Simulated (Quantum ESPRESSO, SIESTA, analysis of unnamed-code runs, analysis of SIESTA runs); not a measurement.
# Levels of V_Cl in KCl (Fm-3m), rung by rung (SIESTA), part 5 of 5

We place the charge-transition levels of V_Cl in KCl (Fm-3m) with atom-centred orbitals, then repeat the energies at other levels of method to see what holds. Model: a cell of 64 host atoms with 1 Cl taken out.

SIESTA 5.4.2; SIESTA numerical-orbital DFT, PBEsol, DZP basis, PseudoDojo 0.4.1 potentials converted to PSML; charged supercells in a uniform background, point-charge correction with alignment at far sites.

So far. Step 9 (SIESTA, PBEsol, TZP, mesh 300 Ry, energy shift 0.005 …): Against the first level the gap goes from 4.89 to 4.86 eV, and the level that moves most, (+1/0), from 3.85 to 3.83 eV. Step 10 (SIESTA, PBEsol, DZP, mesh 300 Ry, energy shift 0.005 …): Against the first level the gap goes from 4.89 to 4.89 eV, and the level that moves most, (+1/0), from 3.85 to 3.86 eV.

**11. SIESTA, PBEsol, DZP, mesh 180 Ry, energy shift 0.005 Ry, with orbitals at the vacancy, k = ¼**

Level of this step: SIESTA numerical-orbital DFT, PBEsol, DZP basis, PseudoDojo 0.4.1 potentials converted to PSML; single point of a defect supercell at fixed charge in a uniform background (SIESTA).

The real-space mesh goes from 300 to 180 Ry on the same structures. Too coarse a mesh makes energies depend on where atoms sit against the grid.

Input file defect.fdf:

```
SystemName                      K32Cl31
SystemLabel                     defect
NumberOfSpecies                 3
NumberOfAtoms                   64
%block ChemicalSpeciesLabel
  1   19 K
  2   17 Cl
  3  -17 Cl_ghost
%endblock ChemicalSpeciesLabel
LatticeConstant                 1.0 Ang
%block LatticeVectors
    12.668644000     0.000284000     0.000284000
     0.000284000    12.668644000     0.000284000
     0.000284000     0.000284000    12.668644000
%endblock LatticeVectors
AtomicCoordinatesFormat         Fractional
%block AtomicCoordinatesAndAtomicSpecies
     0.000423721     0.000054691     0.000048455  1
     0.001354000     0.251043068     0.251248304  1
     0.250127154     0.000117050     0.250361754  1
[... 9 atom lines left out ...]
    -0.000540023     0.000449845     0.750815796  2
[... 6 atom lines left out ...]
     0.249986421     0.749998735     0.000088960  1
[... 5 atom lines left out ...]
     0.001400266     0.749657893     0.748703547  1
[... 1 atom line left out ...]
     0.249619007     0.745265168     0.500039582  1
    -0.003627779     0.500789605     0.752855934  2
[... 27 atom lines left out ...]
     0.499475277     0.749164266     0.749194025  1
[... 6 atom lines left out ...]
     0.250000000     0.500000000     0.500000000  3
%endblock AtomicCoordinatesAndAtomicSpecies
%block kgrid.MonkhorstPack
    1   0   0  0.25
    0   1   0  0.25
    0   0   1  0.25
%endblock kgrid.MonkhorstPack
XC.Functional                   GGA
XC.Authors                      PBEsol
PAO.BasisSize                   DZP
PAO.EnergyShift                 0.005 Ry
Mesh.Cutoff                     180 Ry
NetCharge                       -1.0
OccupationFunction              FD
ElectronicTemperature           0.01 eV
MaxSCFIterations                150
SCF.MustConverge                true
SCF.Mixer.Method                Pulay
SCF.Mixer.Weight                0.2
SCF.Mixer.History               10
SCF.DM.Tolerance                1.0e-4
SCF.H.Tolerance                 1.0e-3 eV
WriteForces                     true
Charge.Mulliken                 end
SaveRho                         true
SaveElectrostaticPotential      true
Charge.Hirshfeld                end
Charge.Voronoi                  end
```

Started as:

```bash
$ OMP_NUM_THREADS=1 siesta defect.fdf > defect.out
```

What it wrote:

```text
Version         : 5.4.2

                           ***********************
                           *  WELCOME TO SIESTA  *
                           ***********************

[...]
reinit: Reading from file defect.fdf

reinit: -----------------------------------------------------------------------
reinit: System Name: K32Cl31
reinit: -----------------------------------------------------------------------
reinit: System Label: defect
reinit: -----------------------------------------------------------------------

initatom: Reading input for the pseudopotentials and atomic orbitals ----------
Species number:   1 Atomic number:   19 Label: K
Species number:   2 Atomic number:   17 Label: Cl
Species number:   3 Atomic number:  -17 Label: Cl_ghost (floating PAOs)

[... pseudopotential checks and orbital generation ...]

prinput: Basis input

PAO.BasisType split

%block ChemicalSpeciesLabel
    1   19 K                       # Species index, atomic number, species label
    2   17 Cl                      # Species index, atomic number, species label
    3  -17 Cl_ghost                # Species index, atomic number, species label
%endblock ChemicalSpeciesLabel

%block PAO.Basis                 # Define Basis set
# WARNING: This information might be incomplete!
K                     4                    # Species label, number of l-shells
 n=3   0   1                         # n, l, Nzeta
   3.714
   1.000
 n=4   0   2                         # n, l, Nzeta
  10.978      8.237
   1.000      1.000
 n=3   1   1                         # n, l, Nzeta
   4.378
   1.000
 n=4   1   1                         # n, l, Nzeta
  10.978
   1.000
Cl                    2                    # Species label, number of l-shells
 n=3   0   2                         # n, l, Nzeta
[...]
2   -0.003021    0.001250   -0.004112
     3   -0.000823    0.000926    0.003070
[...]
63    0.000952    0.005286    0.004667
    64    0.000627   -0.000113    0.000205
   Tot    0.008996    0.001664    0.006885
   Max    0.018239
   Res    0.004140    sqrt( Sum f_i^2 / 3N )
   Max    0.018239    constrained
[...]
Stress tensor Voigt[x,y,z,yz,xz,xy] (kbar):       -1.29       -1.23       -1.26        0.01        0.00        0.00
(Free)E + p*V (eV/cell)   -40018.7242
Target enthalpy (eV/cell)   -40020.3216
[...]
siesta: Final energy (eV):
siesta:  Band Struct. =   -8734.189835
siesta:       Kinetic =   13645.086635
siesta:       Hartree =    8797.454591
siesta:         Exch. =   -8547.747675
siesta:         Corr. =    -741.779216
siesta:   Exch.-corr. =   -9289.526891
siesta:  Ion-electron =  -31502.511065
siesta:       Ion-ion =  -21670.824854
siesta:         Total =  -40020.321583
siesta:         Fermi =      -3.036596
[...]
siesta: Stress tensor (static) (eV/Ang**3):
siesta:    -0.000803    0.000003    0.000003
siesta:     0.000003   -0.000766    0.000003
siesta:     0.000003    0.000003   -0.000788
[...]
siesta: Cell volume =       2033.248198 Ang**3
[...]
siesta: Pressure (static):
siesta:                Solid            Molecule  Units
siesta:           0.00000856          0.00000766  Ry/Bohr**3
siesta:           0.00078564          0.00070354  eV/Ang**3
siesta:           1.25873970          1.12719802  kBar
[...]
mulliken: Qtot =      506.000

Mulliken Atomic Populations:
Atom #   charge [q] valence [e]  Species
     1     0.389448    8.610552  K
     2     0.420483    8.579517  K
     3     0.345468    8.654532  K
[...]
5    -0.405594    7.405594  Cl
     6    -0.405512    7.405512  Cl
     7    -0.405982    7.405982  Cl
[...]
58     0.346686    8.653314  K
    59     0.346686    8.653314  K
[...]
62    -0.402009    7.402009  Cl
    63    -0.405553    7.405553  Cl
    64     6.987042    0.012958  Cl_ghost
 Total     6.000000

[...]
Job completed
```

On the kept structures the largest force at this level is 0.04 eV/Å, so they are close to rest here too.

By state, in eV; the first energy still holds the atoms taken out or put in:

```csv
charge,moment (μB),"energy over the host, electrons at the valence top",point-charge term,potential shift at far sites,its spread,correction
−1,0,453.998,0.305,0.058,0.010,0.246
0,1,449.250,0.000,-,-,0.000
+1,0,445.078,0.305,0.019,0.026,0.324
```

Against the first level the gap goes from 4.89 to 4.89 eV, and the level that moves most, (0/−1), from 5.00 to 4.99 eV.

**12. Side by side**

Gap and levels in eV, each above its own valence top; later rows of the first program name only what differs from the first row:

```csv
level of method,gap,(+1/0),(0/−1),runs
"SIESTA, PBEsol, DZP, mesh 300 Ry, energy shift 0.005 Ry, with orbitals at the vacancy, k = ¼",4.89,3.85,5.00,relaxations
"SIESTA, energy shift 0.02 Ry",4.87,3.75,4.91,single points
"SIESTA, energy shift 0.01 Ry",4.86,3.80,4.96,single points
"SIESTA, energy shift 0.002 Ry",4.91,3.88,5.04,single points
"SIESTA, SZP",4.77,3.58,4.79,single points
"SIESTA, TZP",4.86,3.83,4.99,single points
"SIESTA, without orbitals at the vacancy",4.89,3.86,4.99,single points
"SIESTA, mesh 180 Ry",4.89,3.85,4.99,single points
```

Values below zero or above the gap of their row lie outside the gap.

Formation energies in eV with the Fermi level at the valence top and the elements as references, each run at its own level:

```csv
level of method,+1,0,−1
"SIESTA, PBEsol, DZP, mesh 300 Ry, energy shift 0.005 Ry, with orbitals at the vacancy, k = ¼",0.96,4.80,9.80
"SIESTA, energy shift 0.02 Ry",1.81,5.57,10.48
"SIESTA, energy shift 0.01 Ry",1.24,5.04,10.01
"SIESTA, energy shift 0.002 Ry",0.79,4.67,9.71
"SIESTA, SZP",1.28,4.86,9.64
"SIESTA, TZP",0.97,4.80,9.79
"SIESTA, without orbitals at the vacancy",1.03,4.89,9.88
"SIESTA, mesh 180 Ry",0.96,4.80,9.80
```

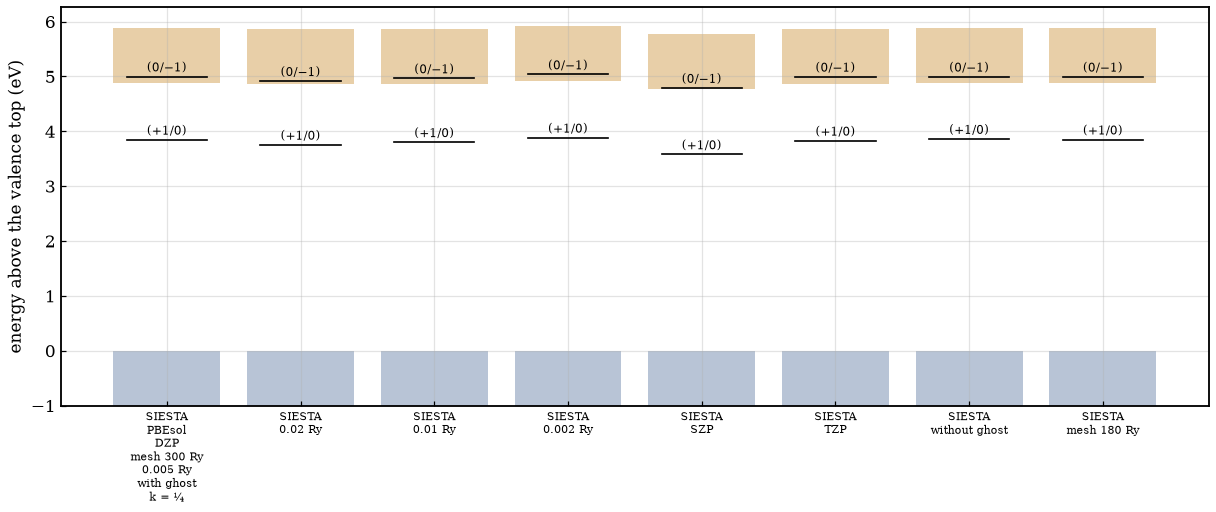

Transition levels between the valence band (below) and the conduction band (above), by level of method.

**13. What came out**

| Quantity | Value |
| --- | --- |
| gap of the host (SIESTA, PBEsol) | 4.89 eV |
| largest shift of a level that keeps clear of the band edges, SIESTA, energy shift 0.02 Ry | 0.09 eV |
| largest shift of a level that keeps clear of the band edges, SIESTA, energy shift 0.01 Ry | 0.04 eV |
| largest shift of a level that keeps clear of the band edges, SIESTA, energy shift 0.002 Ry | 0.04 eV |
| largest shift of a level that keeps clear of the band edges, SIESTA, SZP | 0.27 eV |
| largest shift of a level that keeps clear of the band edges, SIESTA, TZP | 0.02 eV |
| largest shift of a level that keeps clear of the band edges, SIESTA, without orbitals at the vacancy | 0.01 eV |
| largest shift of a level that keeps clear of the band edges, SIESTA, mesh 180 Ry | 0.00 eV |
| level (plus 1/0), SIESTA, PBEsol, DZP, mesh 300 Ry, energy shift 0.005 Ry, with orbitals at the vacancy, k = ¼ | 3.85 eV above the valence top |
| level (0/minus 1), SIESTA, PBEsol, DZP, mesh 300 Ry, energy shift 0.005 Ry, with orbitals at the vacancy, k = ¼ | 5.00 eV above the valence top, near a band edge before or after the correction |

What this shows: At the level trusted most (SIESTA, PBEsol, DZP, mesh 300 Ry, energy shift 0.005 Ry, with orbitals at the vacancy, k = ¼) the charge changes at 3.85 eV (+1/0) above the valence top, in a gap of 4.89 eV. As the energy shift falls from 0.02 to 0.002 Ry, the formation energy at charge +1 goes 1.81, 1.24, 0.96, 0.79 eV; the last step changes it by 0.17 eV. The levels that keep clear of the band edges move by at most 0.09 eV (energy shift 0.02 Ry), 0.04 eV (energy shift 0.01 Ry), 0.04 eV (energy shift 0.002 Ry), 0.27 eV (SZP), 0.02 eV (TZP), 0.01 eV (without orbitals at the vacancy) and 0.00 eV (mesh 180 Ry). Of the charges placed (−1, 0 and +1), the lowest changes at 3.85 eV (+1/0) above the valence top, in a gap of 4.89 eV. (0/−1) reaches a band edge before or after the correction; the carrier may then sit in a band, where the point-charge correction doesn't apply and the value depends on how these k-points fill the band, which is not corrected here. Run too, but set aside: Quantum ESPRESSO, plane waves, PBEsol, k = ¼ (fewer than two charges were obtained). No levels were formed for SIESTA numerical-orbital DFT, PBEsol, TZDP basis, PseudoDojo 0.4.1 potentials converted to PSML (a run was refused). The formation energy turns negative for some Fermi levels (K-rich), which would push the Fermi level away from there. Only the charges −1, 0 and +1 were placed; others may be stable too. SIESTA's default basis gives K no d functions, which their compounds' conduction bands and lattices need. Limits: one k-point off the zone centre stands for the whole zone; PBEsol makes the gap too small and tends to spread out bound carriers; where a gas molecule sets a chemical potential or the host's formation energy, its binding is uncorrected.

[Logs are printed without paths, hosts, clocks, repeated set-up lines and the standing remarks that a program may print on its own settings, such as how far it seeks lower states.]

[Hosts, paths, dates, database ids (printed as entryN), source tags and the programs' standing remarks are cut or masked in the printed files.]

[For some hosts the program warned that the k-mesh of the response run may be too coarse for force constants and the static dielectric constant; such warnings are not shown here.]

[Charge tables in the logs are Mulliken or Hirshfeld populations, whose sizes and signs can differ; where basis functions stand at a vacancy, SIESTA counts their charge against the missing atom's valence.]

[In relaxation paths of CP2K, step 0 can be the structure after the first move, since the trajectory file begins there, and the last row can be the final structure solved once more.]

[This study's Quantum ESPRESSO runs used version 7.5.]
